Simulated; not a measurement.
# Bands by layer and vacuum level of bilayer T-MgI2, part 2 of 4

How far below the vacuum do the levels of bilayer T-MgI2 lie, and where along the normal do they sit?

DFT, PBE, plane-wave PAW, default files, scalar-relativistic (the session's first sound run).

So far, gap on the k-mesh (eV): step 2 (the crystal that the slab is cut from) 3.49.

## (4) Bands by layer

The main run: bands along the zone's path, each state's share in the top and middle regions, the DOS and the planar potential.

Contents of input.yaml:

```yaml
crystal:
  lattice:
    - [4.1326979883, 0.0, 0.0]
    - [-2.0663489942, 3.579021444, 0.0]
    - [0.0, 0.0, 25.32]
  atoms:
    - { symbol: I, position: [0.3333333333, 0.6666666667, 0.7013936852] }
    - { symbol: Mg, position: [0.0, 0.0, 0.6350581282] }
    - { symbol: I, position: [0.6666666667, 0.3333333333, 0.5688549561] }
    - { symbol: I, position: [0.3333333333, 0.6666666667, 0.4311450439] }
    - { symbol: Mg, position: [0.0, 0.0, 0.3649418718] }
    - { symbol: I, position: [0.6666666667, 0.3333333333, 0.2986063148] }
kpoints:
  mp_grid: { grid: [6, 6, 1] }
scf:
  occupations: { method: fermi_dirac, width: 0.02 }
  n_extra_bands: 12
hamiltonian:
  xc: pbe
  pseudopotentials: { kind: paw }
output:
  forces: true
  write_potential: true
  volumetric_format: []
  efg: { contact_densities: true }
  dos:
    projected: true
    de: 0.05
    e_range: [-30, 12]
    method: { smearing: { sigma: 0.12, scheme: gaussian } }
  eigenstates:
    kpoints:
      - [0.33333333, 0.33333333, 0.0]
      - [0.31666667, 0.31666667, 0.0]
      - [0.3, 0.3, 0.0]
      - [0.28333333, 0.28333333, 0.0]
      - [0.26666667, 0.26666667, 0.0]
      - [0.25, 0.25, 0.0]
      # [... 40 more points ...]
      - [0.36666667, 0.26666667, 0.0]
      - [0.35, 0.3, 0.0]
    e_range: [-8.0, 6.0]
    unfold:
      supercell_matrix: [[1, 0, 0], [0, 1, 0], [0, 0, 1]]
      layers:
        axis: 3
        edges: [0.140629, 0.398043, 0.400563, 0.599437, 0.601956, 0.859371]
```

Command:

```sh
dft run input.yaml --threads 4 --pin off --max-ram 12288MiB --backend cpu --events-out ev --progress --plain --runs-dir out
```

Numbers of over 12 decimals in the logs are rounded to 6 here.

The program printed:

```text
[...]
Crystal: 6 atoms, lattice volume = 374.508 Å³
Basis set: ecut = 420 eV, 7189 PW (Γ), exchange–correlation on 60×60×360 points (8 copies of the dense FFT grid, shifted against one another)
Bands: 56, of which v1, the nominal top of the filled ones, is band 44 counted from 1 (43 counted from 0)
Symmetry: 12 space group operations
[...]
k-points: 7 of 36
[...]
SCF iter   1: F=—  HF=-33905.568465 eV  |F-HF|=—  |Δ(HF+E_count)|=         —  Δρ=5.77e-4  dr2=3.08e-3  ethr=1.77e-3  ⟨swp⟩=14.3  Hψ=2255  notcnv=0  defer=6
[...]
SCF iter   8: F=-33905.569335 eV  HF=-33905.569335 eV  |F-HF|=4.30e-9  |Δ(HF+E_count)|=   2.33e-8  Δρ=3.52e-7  dr2=7.20e-10  ethr=3.21e-11  ⟨swp⟩=11.0  Hψ=2316  notcnv=0
SCF 1 converged in 8 iterations: F = -33905.569335 eV  dr2 = 7.20e-10
[...]
NSCF: frozen V_eff on 48 k-points
SCF converged after 8 iterations
an eigenvalue changed by more than its tolerance at an iteration that met the thresholds in force, so the SCF went on 1 time: the last check found none over its tolerance
Free energy (F): -33905.569335 eV
[...]
Internal energy: -33905.569335 eV  (E = F + TS)
E sigma→0 (E₀):  -33905.569335 eV
Fermi energy:    1.589812 eV
[...]
--- Forces (eV/Å), atoms counted from 1 ---
  atom   1  I     -0.00000000     0.00000000     0.09791855
  atom   2  Mg     0.00000000    -0.00000000     0.02530894
  atom   3  I      0.00000000    -0.00000000     0.01046626
  atom   4  I     -0.00000000     0.00000000    -0.01046626
  atom   5  Mg    -0.00000000     0.00000000    -0.02530894
  atom   6  I      0.00000000    -0.00000000    -0.09791855
  max |Σ_I F_I| component: 1.39e-17 eV/Å
[...]
atom   1  I  V_zz =    -3.430860   η = 0.0000   by run symmetry: allowed
            electrostatic potential = -8881.141109 V   contact ρ = 1603924.914199 e/Å³
  atom   2  Mg V_zz =    -0.026872   η = 0.0000   by run symmetry: allowed
            electrostatic potential = -1094.238204 V   contact ρ = 7796.995391 e/Å³
  atom   3  I  V_zz =    -3.839920   η = 0.0000   by run symmetry: allowed
            electrostatic potential = -8881.122447 V   contact ρ = 1603925.920975 e/Å³
  atom   4  I  V_zz =    -3.839920   η = 0.0000   by run symmetry: allowed
            electrostatic potential = -8881.122447 V   contact ρ = 1603925.920975 e/Å³
  atom   5  Mg V_zz =    -0.026872   η = 0.0000   by run symmetry: allowed
            electrostatic potential = -1094.238204 V   contact ρ = 7796.995391 e/Å³
  atom   6  I  V_zz =    -3.430860   η = 0.0000   by run symmetry: allowed
            electrostatic potential = -8881.141109 V   contact ρ = 1603924.914199 e/Å³
--- Band table (eV; the first three rows and the last of 7) ---
  k-point 0: bands = [... 40 lower, -0.2574, -0.2574, -0.2078, -0.2078, 3.7438, 4.2312, 4.7045, 4.7419, ... 8 higher]
  k-point 1: bands = [... 40 lower, -0.7708, -0.4714, -0.3663, -0.2838, 4.4757, 4.6139, 5.2740, 5.4167, ... 8 higher]
  k-point 2: bands = [... 40 lower, -0.9244, -0.6967, -0.6361, -0.5204, 3.7741, 3.9588, 5.0900, 5.4009, ... 8 higher]
  k-point 6: bands = [... 40 lower, -1.2235, -1.2235, -0.8646, -0.8646, 3.9452, 4.4308, 5.8663, 5.8663, ... 8 higher]
```

It took 9.7 s on 4 threads of Intel Xeon Platinum 8488C (Sapphire Rapids), shared host; peak memory 1.1 GiB.

This step gave:

```yaml
free_energy: -33905.5693 eV
share_of_occupied_states_in_no_projected_shell: 0.0142 of the occupied states in the window
```

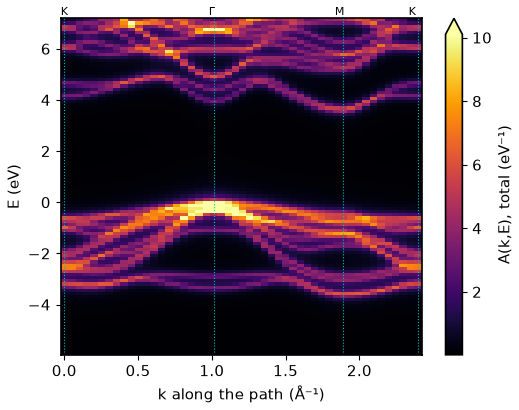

A(k,E), total over k along the path and E. Zero: valence-band maximum.

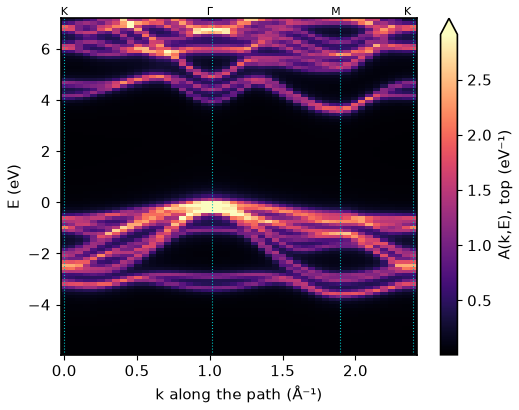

A(k,E), top over k along the path and E. Zero: valence-band maximum.

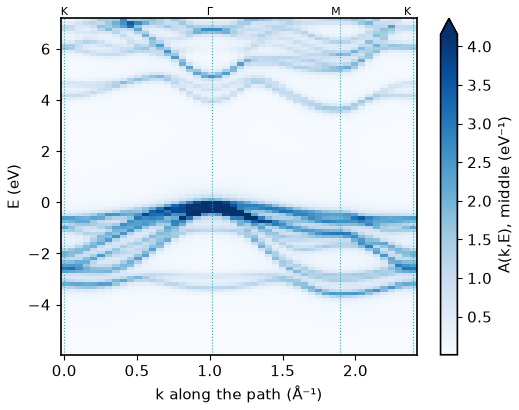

A(k,E), middle over k along the path and E. Zero: valence-band maximum.

Peaks of A(k,E) at the labelled points: for each region the eleven nearest the zero at most, each over 6 % of that point's highest, and the highest may be left out; weight and spread sum the levels within three half widths or 0.3 eV, so near peaks share levels. Peaks of the spectral function, the first 40 of 96 rows:

```
point  weight on  E (eV)  A (1/eV)  weight near the peak  rms spread of levels (eV)
    K      total   -3.18     5.501                     2                      0.049
    K      total   -2.62      7.89                     4                       0.11
    K      total   -2.42      8.04                     4                       0.11
    K      total   -2.08     4.961                     2                      0.083
    K      total   -1.94     4.644                     2                      0.083
    K      total   -1.02     6.922                     2                          0
    K      total   -0.66     6.907                     2                          0
    K      total    4.16     3.348                     1                          0
    K      total    4.64      3.37                     1                          0
    K      total    6.08     6.513                     2                          0
    K      total    6.82     6.484                     2                          0
    K        top   -3.18     1.689                 0.612                      0.049
    K        top   -2.62     2.165                 1.227                      0.109
    K        top   -2.42     2.712                 1.227                      0.109
    K        top   -2.08     1.464                 0.558                      0.083
    K        top   -1.94      1.28                 0.558                      0.083
    K        top   -1.02     2.264                 0.661                          0
    K        top   -0.66     1.997                 0.572                          0
    K        top    4.16     1.133                 0.337                          0
    K        top    4.64     1.279                 0.382                          0
    K        top    6.08     2.211                 0.677                          0
    K        top    6.82     2.487                 0.771                          0
    K     middle    -3.2     2.073                 0.746                      0.049
    K     middle   -2.62     3.451                 1.497                      0.106
    K     middle   -2.42     2.531                 1.497                      0.106
    K     middle   -2.08     1.987                 0.865                      0.083
    K     middle   -1.94     2.032                 0.865                      0.083
    K     middle   -1.02     2.315                 0.655                          0
    K     middle   -0.66     2.814                 0.827                          0
    K     middle    4.16     1.047                 0.316                          0
    K     middle    4.64     0.786                 0.228                          0
    K     middle    6.08     2.033                 0.627                          0
    K     middle    6.82     1.429                 0.433                          0
    Γ      total   -3.34      3.36                     1                          0
    Γ      total    -2.9     3.373                     1                          0
    Γ      total   -1.08     3.581                     1                          0
    Γ      total    -0.3     16.09                     7                      0.121
    Γ      total   -0.02     13.77                     6                       0.12
    Γ      total    3.96     3.424                     1                          0
    Γ      total    4.44     3.635                     1                          0
```

The DOS has structure finer than the step of the table below, so its rows give means over 2 eV, whole bins alone (the curve runs from -13.8 to 6.92 eV). Peaks (eV: height): total -11.2: 17.2, -0.6: 14.9, 6.2: 9.54, 6.7: 9.87; I 5p -2.9: 6.35, -1.9: 7.07, -1.5: 7.09, -0.6: 14.7; I 5s -11.2: 16.9; Mg 3s -3.3: 1.72, 3.6: 0.812, 4.2: 3.04, 4.7: 2.31; Mg 3p* 4.2: 1.38, 6.2: 8.96, 6.7: 9.58.

* holds the states left over by the projection beside any projected weight of its own. DOS against E, zero at the valence-band maximum; means over each step; values in states/eV/cell:

```
E (eV)  total    I 5p     I 5s    Mg 3s   Mg 3p*
   -12   3.80  0.0270     3.62    0.146  0.00551
   -10  0.197  5.6e-4    0.195  0.00120   3.0e-4
    -8      0       0        0        0        0
    -6      0       0        0        0        0
    -4   1.67    1.25   0.0474    0.358   0.0130
    -2   5.53    5.23   0.0466    0.119    0.141
     0   4.80    4.72  0.00593   0.0113   0.0684
     2      0       0        0        0        0
     4   2.02   0.471   0.0554     1.02    0.473
```

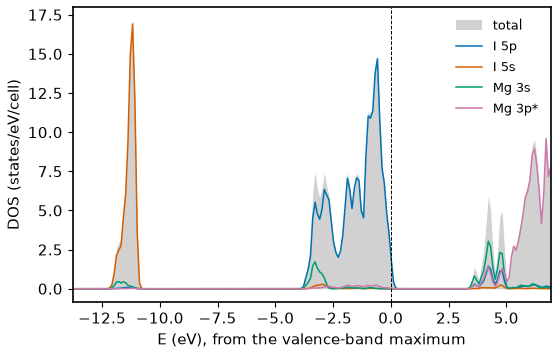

DOS, plotted against E.

Sums over each group's atoms; a table of it gives point samples, which can step over narrow peaks. DOS of the group against E, zero at the valence-band maximum; 7 of 8 lines; values in states/eV:

```
E (eV)  other layers: I 5p  layer 1: I 5p  layer 3: I 5p  other layers: I 5s  layer 3: I 5s  layer 1: I 5s  layer 2: Mg 3s
  -5.0                   0              0              0                   0              0              0               0
  -2.5                1.73          0.888          0.842              0.0105        0.00612        0.00435         0.00337
   0.0                1.12          0.574          0.544              2.1e-4         1.8e-4         3.0e-5          9.4e-5
   2.5                   0              0              0                   0              0              0               0
   5.0               0.161         0.0799         0.0813              0.0305         0.0149         0.0156           0.314
```

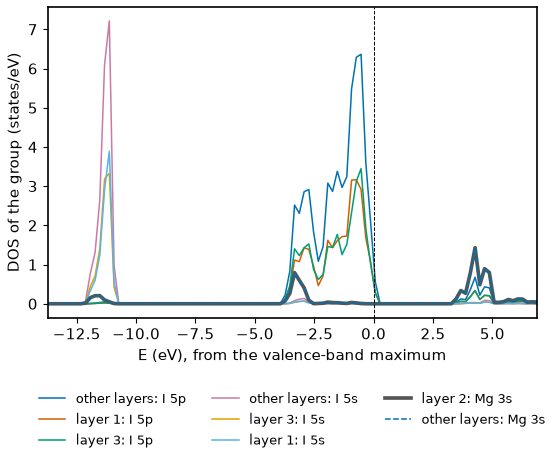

DOS of the group, plotted against E.

This run's widths, added to any smearing of the DOS itself: Gaussian 0.6 eV, Lorentzian 0.05 eV plus 0.05 an eV of depth. The intensity by binding energy, zero at the valence-band maximum; values in % of the maximum within 13 eV:

```
binding energy (eV)  21.2 eV  60 eV  1486.7 eV  5950 eV  9251.7 eV
                 -1    0.884  0.948      0.952    0.979      0.897
                  0     31.6   31.3       31.6     31.7       28.3
                  1     86.1   87.5       86.0     85.9       76.9
                  2     44.0   44.8       44.3     44.4       39.8
                  3     42.9   49.1       46.1     46.2       41.9
                  4     5.00   6.09       5.56     5.58       5.08
                  5    0.689  0.963      0.960     1.06       1.03
                  6    0.320  0.620      0.666    0.814      0.841
                  7    0.190  0.615      0.703    0.930       1.00
                  8    0.127  0.834      0.995     1.38       1.53
                  9   0.0916   1.56       1.91     2.73       3.04
                 10   0.0693   5.11       6.32     9.15       10.3
                 11        -   41.3       51.3     74.5       83.8
                 12        -   20.1       24.7     35.6       40.0
                 13        -   3.06       3.75     5.42       6.07
```

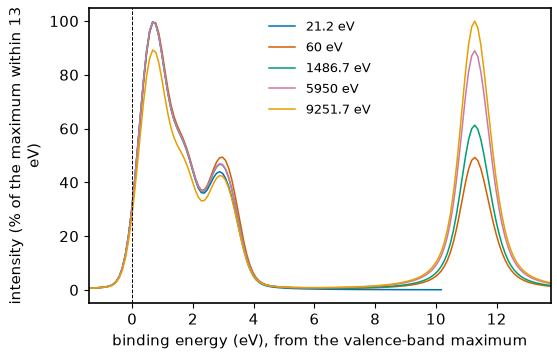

Intensity, plotted against binding energy.

Maxima picked by a test of local sharpness, so broad peaks and shoulders can be missing; peaks within 0.45 eV of a curve's cut are left out. Valence peaks, by row:

```
photon energy (eV)  binding energy (eV)  height (% of the maximum within 13 eV)  main shell  its share (%)
              21.2                2.852                                   43.97        I 5p           99.2
              21.2               0.7023                                     100        I 5p          99.95
                60                11.25                                   49.27        I 5s          96.92
                60                2.952                                   49.49        I 5p          85.29
                60               0.7023                                     100        I 5p          98.68
              1487                11.25                                   61.27        I 5s          98.86
              1487                2.902                                   46.85        I 5p          92.93
              1487               0.7023                                     100        I 5p           99.6
              5950                11.25                                   88.97        I 5s          99.38
              5950                2.902                                   47.05        I 5p          92.51
              5950               0.7023                                     100        I 5p          99.53
              9252                11.25                                     100        I 5s          99.53
              9252                2.902                                   42.61        I 5p          91.28
              9252               0.7023                                   89.44        I 5p          99.43
```

The planar mean, electrostatic potential oscillates, so the rows of the table below give means over windows of 1 Å about each position, cut where the curve ends. Its maxima inside the range that stand out by 2 % of the span (Å: eV): 8.6: -0.723, 10.0: -0.818, 12.7: 5.71, 15.3: -0.818, 16.7: -0.723. Its minima: 8.2: -1.55, 9.3: -4.66, 10.3: -1.55, 15.1: -1.55, 16.0: -4.66, 17.2: -1.55.

From the valence-band maximum. The planar mean, electrostatic potential by z; means over each step:

```
z (Å)  planar mean, electrostatic potential (eV)
    0                                       6.34
    1                                       6.34
    2                                       6.34
    3                                       6.34
    4                                       6.33
    5                                       6.30
    6                                       5.57
    7                                      0.864
    8                                     -0.940
    9                                      -2.98
   10                                      -1.52
   11                                     -0.368
   12                                       3.51
   13                                       4.94
   14                                      0.278
   15                                      -1.09
   16                                      -3.28
   17                                      -1.21
   18                                    -0.0592
   19                                       4.41
   20                                       6.23
   21                                       6.33
   22                                       6.34
   23                                       6.34
   24                                       6.34
   25                                       6.34
```

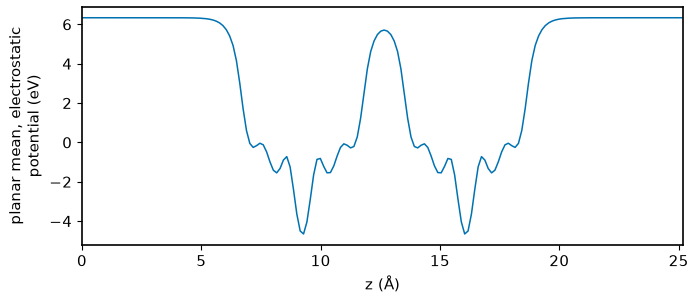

Planar mean, electrostatic potential against z.

The intensity, Mg L2,3 has structure finer than the step of the table below, so its rows give means over 1 eV, whole bins alone (the curve runs from -13.8 to 1.42 eV). Peaks (eV: height): -11.7: 19.7, -3.3: 98.7.

Shapes are the site's partial DOS without matrix elements, which overweights lines from ligand s bands. Intensity, Mg L2,3 against emission energy less the core level's binding energy, zero at the valence-band maximum; means over each step:

```
emission energy less the core level's binding energy (eV)  intensity, Mg L2,3 (% of the unpolarised maximum)
                                                      -13                                               1.73
                                                      -12                                               13.0
                                                      -11                                               8.88
                                                      -10                                               1.20
                                                       -9                                              0.456
                                                       -8                                              0.295
                                                       -7                                              0.278
                                                       -6                                              0.379
                                                       -5                                              0.865
                                                       -4                                               14.8
                                                       -3                                               62.6
                                                       -2                                               6.27
                                                       -1                                               3.95
                                                        0                                              0.485
```

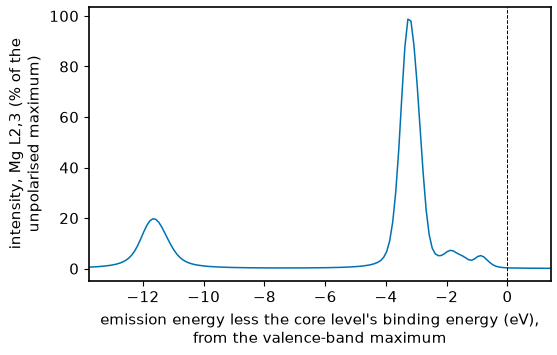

Intensity, Mg L2,3, plotted against emission energy less the core level's binding energy.

Sums over each group's atoms; left-over states aren't shared out by site. Site centres, by row:

```
       group  element  shell  occupied states  centre of occupied part (eV)  centre up to the window's top (eV)
     layer 1        I     5s             1.96                        -11.08                              -10.81
     layer 1        I     5p            5.609                        -1.502                              -1.179
     layer 2       Mg     3s           0.6346                        -5.045                               1.143
     layer 3        I     5s             1.96                        -11.11                              -10.83
     layer 3        I     5p            5.608                        -1.547                              -1.231
other layers        I     5s             3.92                        -11.09                              -10.82
other layers        I     5p            11.22                        -1.525                              -1.205
other layers       Mg     3s           0.6346                        -5.045                               1.143
```

Shapes are the site's partial DOS without matrix elements, which overweights lines from ligand s bands. Emission peaks, by row:

```
   line  energy (eV)  height (%)
Mg L2,3       -11.65        19.8
Mg L2,3       -3.252         100
Mg L2,3       -1.852       7.276
Mg L2,3      -0.9023       5.181
```

Recipe: projected DOS times atomic cross section and asymmetry factor (unpolarised light, 54.7° from the beam), occupied states only, Fermi edge at 300 K, a Lorentzian width of 0.05 eV growing by 0.05 eV per eV of binding energy, and a resolution of 0.6 eV. Each atom is damped by exp[−depth/(λ cos θ)], θ = 30° from the normal, λ from the universal curve. Curves are cut 10 eV under the photon energy, above any shell that the free atom's threshold puts out of reach, or at the lower edge of the window: 10.2 eV at 21.2 eV, 13.8 eV at 60 eV, 13.8 eV at 1486.7 eV, 13.8 eV at 5950 eV and 13.8 eV at 9251.7 eV. A star in tables and legends marks shells that hold the states left over by the projection (1.4 % of the filled ones), a stand-in for orbitals that the files don't project on. Matrix elements of the solid and inelastic losses aren't modelled, nor non-dipole terms, which matter above 3 keV.

Share of each shell in the spectrum's area (%), by photon energy:

```
shell  21.2 eV  60 eV  1486.7 eV  5950 eV  9251.7 eV
 I 5s      0.0   24.9       30.3     39.0       44.6
 I 5p     99.7   71.0       68.7     60.5       55.0
Mg 3s      0.3    3.4        0.9      0.4        0.3
```

[end of part 2 of 4]

[Logs are printed without paths, hosts, clocks, repeated set-up lines and the standing remarks that a program may print on its own settings, such as how far it seeks lower states.]

[Hosts, paths, dates, database ids (printed as entryN), source tags and the programs' standing remarks are cut or masked in the printed files.]

[Maps of the electrostatic potential energy from the program leave out the sawtooth potential of an applied field or a dipole correction, so their vacuum need not be flat; work functions include it.]
